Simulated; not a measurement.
**AlNH (doublet): from Hartree-Fock to the top rungs at distance N2–H3 = 1.371 Å, 6-31G**

Aim: climb from Hartree-Fock through coupled cluster and multireference methods for AlNH (doublet) at one geometry and basis, and see what each rung misses.

Program: an electronic-structure code, Gaussian basis. Level of theory: 6-31G, core rule «outside noble gas», up to 6 orbitals frozen. These are calculated values, not measurements.

To be run: UHF; CCSD(T) on ROHF; CCSD(T) on UHF; BCCD(T) on ROHF; CISD; CCSDT(Q) on ROHF; CCSDT(Q) on UHF; CCSDTQ on ROHF; CASSCF and MRCISD+Q, 3 electrons in 3 orbitals; CASSCF and NEVPT2, 3 electrons in 3 orbitals; CASSCF and MRCISD+Q, 9 electrons in 9 orbitals; CASSCF and NEVPT2, 9 electrons in 9 orbitals; Full CI.

18 further runs of the same task are left out: 1 for a mislabelled method, 1 for a known fault of the program, 15 that didn't finish, 1 set aside as unsound or not needed.

## Step 1: The system

The geometry derives from a PBE0/def2-TZVP stationary point (not a proven minimum). One bond is set to the value named and the two fragments are kept rigid.

3 atoms, charge 0, spin multiplicity 2.

Atoms are counted from 1 here; the program's logs count them from 0.

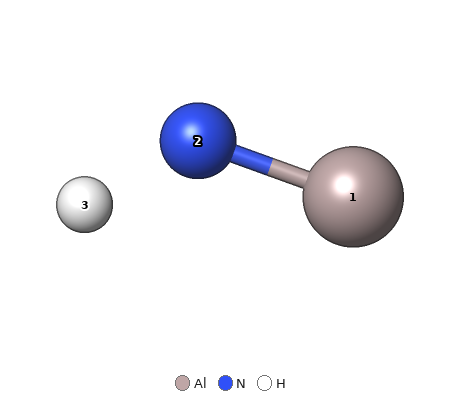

The geometry (aluminium light grey, nitrogen blue, hydrogen white); atoms are numbered from 1 in the order of the file.

Coordinates:

```xyz
3
AlHN
Al    0.0000    0.0267    0.6426
N     0.0000   -0.1126   -1.0892
H     0.0000    0.8508   -2.0647
```

In the tables R marks a restricted open-shell determinant and U an unrestricted one; 'pair' is the active space of 3 electrons in 3 orbitals; 'valence' is the active space of 9 electrons in 9 orbitals; energies count from the table's Hartree-Fock row.

## Step 2: UHF

in.yaml reads:

```yaml
crystal:
  periodic: [false, false, false]
  atoms:
    - {symbol: Al, position_ang: [0.000000, 0.026694, 0.642582]}
    - {symbol: N, position_ang: [0.000000, -0.112643, -1.089248]}
    - {symbol: H, position_ang: [0.000000, 0.850753, -2.064701]}
basis:
  gaussian: {orbitals: 6-31G}
magnetization: {spin_polarized: true, initial_magnetization: 1}
hamiltonian: {xc: hf}
output: {orbitals: {seedname: orbitals}}
```

On the command line:

```sh
> dft run in.yaml --threads 1 --pin off --events-out ev --progress --plain --max-ram 2393MiB
```

Standard output:

```text
Functional definition: HF
  name "HF"
  cite "Fock, Z. Phys. 61, 126 (1930) doi:10.1007/BF01340294"
  parent pbe
  exchange = exact_x
  correlation = 0
302 factors; integrals over basis functions are off by at most 2.1e-4 eV
mean field evaluation 1: about -8070.3332 eV, gradient 2.8e1 eV
mean field evaluation 2: about -8070.3361 eV, gradient 2.9e1 eV
mean field evaluation 4: about -8075.2502 eV, gradient 2.9e0 eV
mean field evaluation 8: about -8076.1299 eV, gradient 6.8e-1 eV
mean field evaluation 16: about -8076.1546 eV, gradient 3.0e-1 eV
mean field evaluation 32: about -8076.1629 eV, gradient 1.1e-5 eV
mean field evaluation 64: about -8076.1536 eV, gradient 4.2e-3 eV
mean field evaluation 96: about -8076.1494 eV, gradient 1.2e-1 eV
mean field evaluation 128: about -8075.9863 eV, gradient 1.2e0 eV
mean field evaluation 160: about -8076.1611 eV, gradient 3.2e-2 eV
mean field evaluation 192: about -8076.1620 eV, gradient 1.8e-2 eV
mean field evaluation 224: about -8076.1531 eV, gradient 5.6e-2 eV
mean field evaluation 256: about -8073.1042 eV, gradient 2.6e0 eV
mean field evaluation 288: about -8070.8939 eV, gradient 3.5e0 eV
mean field evaluation 320: about -8071.7311 eV, gradient 5.5e0 eV
mean field evaluation 352: about -8076.1518 eV, gradient 1.3e-1 eV
mean field -8076.16287984 eV, -296.7935116142 hartree, gradient 6.6e-6 eV, S^2 0.923324; 6 other end points of the search recorded, 0 dependent functions left out
reference -8076.16287984 eV, -296.7935116142 hartree; 11, 10 occupied and 13, 14 virtual orbitals, 302 factors
Total energy: -8076.16287984 eV, -296.7935116142 hartree
```

Wall time 0.6 s (1 thread of Arm Neoverse V1, shared host).

From the report: ⟨S²⟩ of the determinant 0.923 (pure doublet: 0.75).

## Step 3: CCSD(T) on ROHF

Edit in.yaml of step 2 so:

```diff
@@ -8,4 +8,3 @@
   gaussian: {orbitals: 6-31G}
-magnetization: {spin_polarized: true, initial_magnetization: 1}
-hamiltonian: {xc: hf}
-output: {orbitals: {seedname: orbitals}}
+magnetization: {spin_polarized: false, initial_magnetization: 1}
+correlation: {method: ccsd_t, electrons: outside_noble_gas}
```

The command is unchanged.

Standard output, cut to the lines that bear on the results:

```text
Functional definition: HF
  name "HF"
  cite "Fock, Z. Phys. 61, 126 (1930) doi:10.1007/BF01340294"
  parent pbe
[...]
302 factors; integrals over basis functions are off by at most 2.1e-4 eV
[...]
mean field -8076.04151837 eV, -296.7890516627 hartree, gradient 3.2e-6 eV, S^2 0.750000; 10 other end points of the search recorded, 0 dependent functions left out
[...]
determinant -8076.04151837 eV, -296.7890516627 hartree, with singles and doubles -8080.04569575 eV, -296.9362024672 hartree
determinant -8075.96958986 eV, -296.7864083384 hartree, with singles and doubles -8080.29536998 eV, -296.9453778257 hartree
determinant -8070.80031035 eV, -296.5964408203 hartree, with singles and doubles -8076.16030525 eV, -296.7934169999 hartree
determinant -8076.04151837 eV, -296.7890516627 hartree, with singles and doubles -8080.04752481 eV, -296.9362696837 hartree
determinant -8075.96958986 eV, -296.7864083384 hartree, with singles and doubles -8080.34954830 eV, -296.9473688423 hartree
[...]
6 core orbitals not correlated: weight in the atoms' cores, before any rotation towards them, 1.000 or more for the frozen orbitals, at most 0.000 for the correlated occupied ones
reference -8075.96958986 eV, -296.7864083384 hartree; 5, 4 occupied and 13, 14 virtual orbitals, 302 factors
second order -3.41834222 eV of doubles, -0.03314066 eV of singles
cycle   1  -4.37995820 eV  change    2.4e-7 eV  update   2.1e-6
perturbative correction -0.14512148 eV, -0.0053331159 hartree
Total energy: -8080.49466953 eV, -296.9527019494 hartree
```

Wall time 2 s (1 thread of Arm Neoverse V1, shared host).

From the report: correlation -4.5251 eV; T1 0.106; largest double amplitude 0.08.

## Step 4: CCSD(T) on UHF

Edit in.yaml of step 3 so:

```diff
@@ -8,3 +8,3 @@
   gaussian: {orbitals: 6-31G}
-magnetization: {spin_polarized: false, initial_magnetization: 1}
+magnetization: {spin_polarized: true, initial_magnetization: 1}
 correlation: {method: ccsd_t, electrons: outside_noble_gas}
```

Same command.

Standard output, cut to the lines that bear on the results:

```text
Functional definition: HF
  name "HF"
  cite "Fock, Z. Phys. 61, 126 (1930) doi:10.1007/BF01340294"
  parent pbe
[...]
302 factors; integrals over basis functions are off by at most 2.1e-4 eV
[...]
mean field -8076.16287984 eV, -296.7935116142 hartree, gradient 2.1e-6 eV, S^2 0.923325; 20 other end points of the search recorded, 0 dependent functions left out
determinant -8076.16287984 eV, -296.7935116142 hartree, with singles and doubles -8080.20131333 eV, -296.9419213079 hartree
determinant -8076.15352654 eV, -296.7931678869 hartree, with singles and doubles -8080.28981041 eV, -296.9451735155 hartree
determinant -8076.12592235 eV, -296.7921534514 hartree, with singles and doubles -8080.04441117 eV, -296.9361552599 hartree
determinant -8075.11558652 eV, -296.7550242948 hartree, with singles and doubles -8079.83299714 eV, -296.9283859373 hartree
[...]
determinant -8076.15352654 eV, -296.7931678869 hartree, with singles and doubles -8080.34352423 eV, -296.9471474618 hartree
determinant -8076.12592235 eV, -296.7921534514 hartree, with singles and doubles -8080.04745980 eV, -296.9362672948 hartree
determinant -8075.11558652 eV, -296.7550242948 hartree, with singles and doubles -8080.07658717 eV, -296.9373377058 hartree
determinant -8074.98702277 eV, -296.7502996640 hartree, with singles and doubles -8080.22560536 eV, -296.9428140232 hartree
6 core orbitals not correlated: weight in the atoms' cores, before any rotation towards them, 1.000 or more for the frozen orbitals, at most 0.000 for the correlated occupied ones
reference -8076.15352654 eV, -296.7931678869 hartree; 5, 4 occupied and 13, 14 virtual orbitals, 302 factors
second order -3.30557323 eV of doubles, -0.00000000 eV of singles
cycle   1  -4.18998996 eV  change    7.7e-6 eV  update   4.5e-6
cycle   2  -4.18998579 eV  change    4.2e-6 eV  update   3.1e-6
perturbative correction -0.14250729 eV, -0.0052370464 hartree
Total energy: -8080.48601963 eV, -296.9523840711 hartree
```

It took 2.4 s on 1 thread of Arm Neoverse V1, shared host.

From the report: ⟨S²⟩ of the determinant 0.925 (pure doublet: 0.75); correlation -4.3325 eV; T1 0.077; largest double amplitude 0.07.

## Step 5: BCCD(T) on ROHF

Edit in.yaml of step 4 so:

```diff
@@ -8,3 +8,3 @@
   gaussian: {orbitals: 6-31G}
-magnetization: {spin_polarized: true, initial_magnetization: 1}
-correlation: {method: ccsd_t, electrons: outside_noble_gas}
+magnetization: {spin_polarized: false, initial_magnetization: 1}
+correlation: {method: bccd_t, electrons: outside_noble_gas}
```

The command is unchanged.

Standard output, cut to the lines that bear on the results:

```text
Functional definition: HF
  name "HF"
  cite "Fock, Z. Phys. 61, 126 (1930) doi:10.1007/BF01340294"
  parent pbe
[...]
302 factors; integrals over basis functions are off by at most 2.1e-4 eV
[...]
mean field -8076.04151837 eV, -296.7890516627 hartree, gradient 3.2e-6 eV, S^2 0.750000; 10 other end points of the search recorded, 0 dependent functions left out
[...]
determinant -8076.04151837 eV, -296.7890516627 hartree, with singles and doubles -8080.04569575 eV, -296.9362024672 hartree
determinant -8075.96958986 eV, -296.7864083384 hartree, with singles and doubles -8080.29536998 eV, -296.9453778257 hartree
determinant -8070.80031035 eV, -296.5964408203 hartree, with singles and doubles -8076.16030525 eV, -296.7934169999 hartree
determinant -8076.04151837 eV, -296.7890516627 hartree, with singles and doubles -8080.04752481 eV, -296.9362696837 hartree
determinant -8075.96958986 eV, -296.7864083384 hartree, with singles and doubles -8080.34954830 eV, -296.9473688423 hartree
[...]
6 core orbitals not correlated: weight in the atoms' cores, before any rotation towards them, 1.000 or more for the frozen orbitals, at most 0.000 for the correlated occupied ones
reference -8075.96958986 eV, -296.7864083384 hartree; 5, 4 occupied and 13, 14 virtual orbitals, 302 factors
second order -3.41834222 eV of doubles, -0.03314066 eV of singles
cycle   1  -4.32413760 eV  change    5.6e-2 eV  update   8.9e-2
[...]
cycle  16  -4.29341283 eV  change    8.7e-6 eV  update   1.0e-5
perturbative correction -0.23939464 eV, -0.0087975909 hartree
Total energy: -8080.50239733 eV, -296.9529859408 hartree
```

It took 2.1 s on 1 thread of Arm Neoverse V1, shared host.

From the report: correlation -4.5328 eV; largest double amplitude 0.08.

## Step 6: CISD

Edit in.yaml of step 5 so:

```diff
@@ -9,2 +9,2 @@
 magnetization: {spin_polarized: false, initial_magnetization: 1}
-correlation: {method: bccd_t, electrons: outside_noble_gas}
+correlation: {active_space: {ras: {orbitals: [4, 1, 13], electrons: 9, max_holes: 2, max_particles: 2}, fixed_orbitals: true}}
```

Launched as before.

Standard output, cut to the lines that bear on the results:

```text
Functional definition: HF
  name "HF"
  cite "Fock, Z. Phys. 61, 126 (1930) doi:10.1007/BF01340294"
  parent pbe
[...]
302 factors; integrals over basis functions are off by at most 2.1e-4 eV
[...]
mean field -8076.04151837 eV, -296.7890516627 hartree, gradient 3.2e-6 eV, S^2 0.750000; 10 other end points of the search recorded, 0 dependent functions left out
reference -8076.04151837 eV, -296.7890516627 hartree; 11, 10 occupied and 13, 14 virtual orbitals, 302 factors
state -8079.75719635 eV, -296.9256003099 hartree
Total energy: -8079.75719635 eV, -296.9256003099 hartree
```

It took 0.81 s on 1 thread of Arm Neoverse V1, shared host.

From the report: 4,292 determinants.

## Step 7: CCSDT(Q) on ROHF

Edit in.yaml of step 6 so:

```diff
@@ -9,2 +9,2 @@
 magnetization: {spin_polarized: false, initial_magnetization: 1}
-correlation: {active_space: {ras: {orbitals: [4, 1, 13], electrons: 9, max_holes: 2, max_particles: 2}, fixed_orbitals: true}}
+correlation: {method: ccsdt_q, electrons: outside_noble_gas}
```

The command is unchanged.

Standard output, cut to the lines that bear on the results:

```text
Functional definition: HF
  name "HF"
  cite "Fock, Z. Phys. 61, 126 (1930) doi:10.1007/BF01340294"
  parent pbe
[...]
515 factors; integrals over basis functions are off by at most 1.4e-7 eV
[...]
mean field -8076.04172884 eV, -296.7890593973 hartree, gradient 3.7e-6 eV, S^2 0.750000; 10 other end points of the search recorded, 0 dependent functions left out
[...]
determinant -8076.04172884 eV, -296.7890593973 hartree, with singles and doubles -8080.04591247 eV, -296.9362104313 hartree
determinant -8075.96979707 eV, -296.7864159533 hartree, with singles and doubles -8080.29557044 eV, -296.9453851928 hartree
determinant -8070.80051757 eV, -296.5964484357 hartree, with singles and doubles -8076.16053472 eV, -296.7934254327 hartree
determinant -8076.04172884 eV, -296.7890593973 hartree, with singles and doubles -8080.04774159 eV, -296.9362776503 hartree
determinant -8075.96979707 eV, -296.7864159533 hartree, with singles and doubles -8080.34975239 eV, -296.9473763425 hartree
[...]
6 core orbitals not correlated: weight in the atoms' cores, before any rotation towards them, 1.000 or more for the frozen orbitals, at most 0.000 for the correlated occupied ones
reference -8075.96979707 eV, -296.7864159533 hartree; 5, 4 occupied and 13, 14 virtual orbitals, 515 factors
second order -3.41836970 eV of doubles, -0.03314002 eV of singles
cycle   1  -3.76289948 eV  change   -3.1e-1 eV  update   1.1e-1
[...]
cycle  25  -4.57321002 eV  change   -1.0e-7 eV  update   3.9e-7
perturbative correction -0.03127269 eV, -0.0011492503 hartree
Total energy: -8080.57427978 eV, -296.9556275720 hartree
```

Run time: 5.5 s. Hardware: 1 thread of Arm Neoverse V1, shared host.

From the report: correlation -4.6045 eV; T1 0.119; largest double amplitude 0.10.

## Step 8: CCSDT(Q) on UHF

Edit in.yaml of step 7 so:

```diff
@@ -8,3 +8,3 @@
   gaussian: {orbitals: 6-31G}
-magnetization: {spin_polarized: false, initial_magnetization: 1}
+magnetization: {spin_polarized: true, initial_magnetization: 1}
 correlation: {method: ccsdt_q, electrons: outside_noble_gas}
```

The command is unchanged.

Standard output, cut to the lines that bear on the results:

```text
Functional definition: HF
  name "HF"
  cite "Fock, Z. Phys. 61, 126 (1930) doi:10.1007/BF01340294"
  parent pbe
[...]
515 factors; integrals over basis functions are off by at most 1.4e-7 eV
[...]
mean field -8076.16308682 eV, -296.7935192207 hartree, gradient 5.3e-6 eV, S^2 0.923328; 20 other end points of the search recorded, 0 dependent functions left out
determinant -8076.16308682 eV, -296.7935192207 hartree, with singles and doubles -8080.20151658 eV, -296.9419287769 hartree
determinant -8076.15373264 eV, -296.7931754608 hartree, with singles and doubles -8080.29001408 eV, -296.9451810001 hartree
determinant -8076.12613015 eV, -296.7921610880 hartree, with singles and doubles -8080.04462713 eV, -296.9361631961 hartree
determinant -8075.11580086 eV, -296.7550321714 hartree, with singles and doubles -8079.83319556 eV, -296.9283932290 hartree
[...]
determinant -8076.12613015 eV, -296.7921610880 hartree, with singles and doubles -8080.04767602 eV, -296.9362752408 hartree
determinant -8075.11580086 eV, -296.7550321714 hartree, with singles and doubles -8080.07678738 eV, -296.9373450635 hartree
determinant -8074.98722541 eV, -296.7503071110 hartree, with singles and doubles -8080.22581107 eV, -296.9428215832 hartree
6 core orbitals not correlated: weight in the atoms' cores, before any rotation towards them, 1.000 or more for the frozen orbitals, at most 0.000 for the correlated occupied ones
reference -8076.15373264 eV, -296.7931754608 hartree; 5, 4 occupied and 13, 14 virtual orbitals, 515 factors
second order -3.30559369 eV of doubles, -0.00000000 eV of singles
cycle   1  -3.58160303 eV  change   -2.8e-1 eV  update   1.1e-1
[...]
cycle  28  -4.38763258 eV  change    2.2e-7 eV  update   1.8e-7
perturbative correction -0.03342626 eV, -0.0012283924 hartree
Total energy: -8080.57479148 eV, -296.9556463765 hartree
```

Run time: 6.5 s. Hardware: 1 thread of Arm Neoverse V1, shared host.

From the report: ⟨S²⟩ of the determinant 0.925 (pure doublet: 0.75); correlation -4.4211 eV; T1 0.089; largest double amplitude 0.09.

## Step 9: CCSDTQ on ROHF

Edit in.yaml of step 8 so:

```diff
@@ -8,3 +8,3 @@
   gaussian: {orbitals: 6-31G}
-magnetization: {spin_polarized: true, initial_magnetization: 1}
-correlation: {method: ccsdt_q, electrons: outside_noble_gas}
+magnetization: {spin_polarized: false, initial_magnetization: 1}
+correlation: {method: ccsdtq, electrons: outside_noble_gas}
```

The command is unchanged.

Standard output, cut to the lines that bear on the results:

```text
Functional definition: HF
  name "HF"
  cite "Fock, Z. Phys. 61, 126 (1930) doi:10.1007/BF01340294"
  parent pbe
[...]
515 factors; integrals over basis functions are off by at most 1.4e-7 eV
[...]
mean field -8076.04172884 eV, -296.7890593973 hartree, gradient 3.7e-6 eV, S^2 0.750000; 10 other end points of the search recorded, 0 dependent functions left out
[...]
determinant -8076.04172884 eV, -296.7890593973 hartree, with singles and doubles -8080.04591247 eV, -296.9362104313 hartree
determinant -8075.96979707 eV, -296.7864159533 hartree, with singles and doubles -8080.29557044 eV, -296.9453851928 hartree
determinant -8070.80051757 eV, -296.5964484357 hartree, with singles and doubles -8076.16053472 eV, -296.7934254327 hartree
determinant -8076.04172884 eV, -296.7890593973 hartree, with singles and doubles -8080.04774159 eV, -296.9362776503 hartree
determinant -8075.96979707 eV, -296.7864159533 hartree, with singles and doubles -8080.34975239 eV, -296.9473763425 hartree
[...]
6 core orbitals not correlated: weight in the atoms' cores, before any rotation towards them, 1.000 or more for the frozen orbitals, at most 0.000 for the correlated occupied ones
reference -8075.96979707 eV, -296.7864159533 hartree; 5, 4 occupied and 13, 14 virtual orbitals, 515 factors
second order -3.41836970 eV of doubles, -0.03314002 eV of singles
cycle   1  -3.76289948 eV  change   -3.1e-1 eV  update   1.1e-1
[...]
cycle  27  -4.59627409 eV  change   -6.4e-7 eV  update   6.9e-7
Total energy: -8080.56607116 eV, -296.9553259108 hartree
```

Wall time 49 s (1 thread of Arm Neoverse V1, shared host); peak memory 0.31 GiB.

From the report: correlation -4.5963 eV; T1 0.120; largest double amplitude 0.10.

## Step 10: CASSCF and MRCISD+Q, 3 electrons in 3 orbitals

Edit in.yaml of step 9 so:

```diff
@@ -9,2 +9,2 @@
 magnetization: {spin_polarized: false, initial_magnetization: 1}
-correlation: {method: ccsdtq, electrons: outside_noble_gas}
+correlation: {method: fic_mrcisd_q, electrons: outside_noble_gas, active_space: {window: {electrons: 3, orbitals: 3}}}
```

Same command.

Standard output, cut to the lines that bear on the results:

```text
Functional definition: HF
  name "HF"
  cite "Fock, Z. Phys. 61, 126 (1930) doi:10.1007/BF01340294"
  parent pbe
[...]
302 factors; integrals over basis functions are off by at most 2.1e-4 eV
[...]
mean field -8076.04151837 eV, -296.7890516627 hartree, gradient 3.2e-6 eV, S^2 0.750000; 10 other end points of the search recorded, 0 dependent functions left out
reference -8076.04151837 eV, -296.7890516627 hartree; 11, 10 occupied and 13, 14 virtual orbitals, 302 factors
state -8076.96304307 eV, -296.8229170706 hartree
contracted CI cycle   1: correlation 0.00000000 eV, 0.0000000000 hartree, residual 1.29e1 eV
contracted CI cycle   2: correlation -2.72293531 eV, -0.1000660270 hartree, residual 2.76e0 eV
contracted CI cycle   3: correlation -2.90894512 eV, -0.1069017615 hartree, residual 9.50e-1 eV
contracted CI cycle   4: correlation -2.93067324 eV, -0.1077002551 hartree, residual 3.18e-1 eV
contracted CI cycle   5: correlation -2.93365896 eV, -0.1078099781 hartree, residual 1.68e-1 eV
contracted CI cycle   6: correlation -2.93440767 eV, -0.1078374930 hartree, residual 7.60e-2 eV
contracted CI cycle   7: correlation -2.93458661 eV, -0.1078440688 hartree, residual 3.78e-2 eV
contracted CI cycle   8: correlation -2.93462611 eV, -0.1078455202 hartree, residual 1.58e-2 eV
contracted CI cycle   9: correlation -2.93463317 eV, -0.1078457800 hartree, residual 6.86e-3 eV
contracted CI cycle  10: correlation -2.93463449 eV, -0.1078458283 hartree, residual 2.73e-3 eV
contracted CI cycle  11: correlation -2.93463468 eV, -0.1078458354 hartree, residual 1.11e-3 eV
state -8076.96304307 eV, -296.8229170706 hartree; corrected -8080.15002347 eV, -296.9400364403 hartree
Total energy: -8080.15002347 eV, -296.9400364403 hartree
```

Run time: 1.4 s. Hardware: 1 thread of Arm Neoverse V1, shared host.

From the report: 5 determinants; active occupations 1.93, 1.00, 0.07.

## Step 11: CASSCF and NEVPT2, 3 electrons in 3 orbitals

Edit in.yaml of step 10 so:

```diff
@@ -9,2 +9,2 @@
 magnetization: {spin_polarized: false, initial_magnetization: 1}
-correlation: {method: fic_mrcisd_q, electrons: outside_noble_gas, active_space: {window: {electrons: 3, orbitals: 3}}}
+correlation: {method: sc_nevpt2, electrons: outside_noble_gas, active_space: {window: {electrons: 3, orbitals: 3}}}
```

The command is unchanged.

Standard output, cut to the lines that bear on the results:

```text
Functional definition: HF
  name "HF"
  cite "Fock, Z. Phys. 61, 126 (1930) doi:10.1007/BF01340294"
  parent pbe
[...]
302 factors; integrals over basis functions are off by at most 2.1e-4 eV
[...]
mean field -8076.04151837 eV, -296.7890516627 hartree, gradient 3.2e-6 eV, S^2 0.750000; 10 other end points of the search recorded, 0 dependent functions left out
reference -8076.04151837 eV, -296.7890516627 hartree; 11, 10 occupied and 13, 14 virtual orbitals, 302 factors
state -8076.96304307 eV, -296.8229170706 hartree
state -8076.96304307 eV, -296.8229170706 hartree; corrected -8079.52117330 eV, -296.9169266226 hartree
Total energy: -8079.52117330 eV, -296.9169266226 hartree
```

Wall time 1.1 s (1 thread of Arm Neoverse V1, shared host).

From the report: 5 determinants; active occupations 1.93, 1.00, 0.07.

(Part 1 of 2 ends here.)
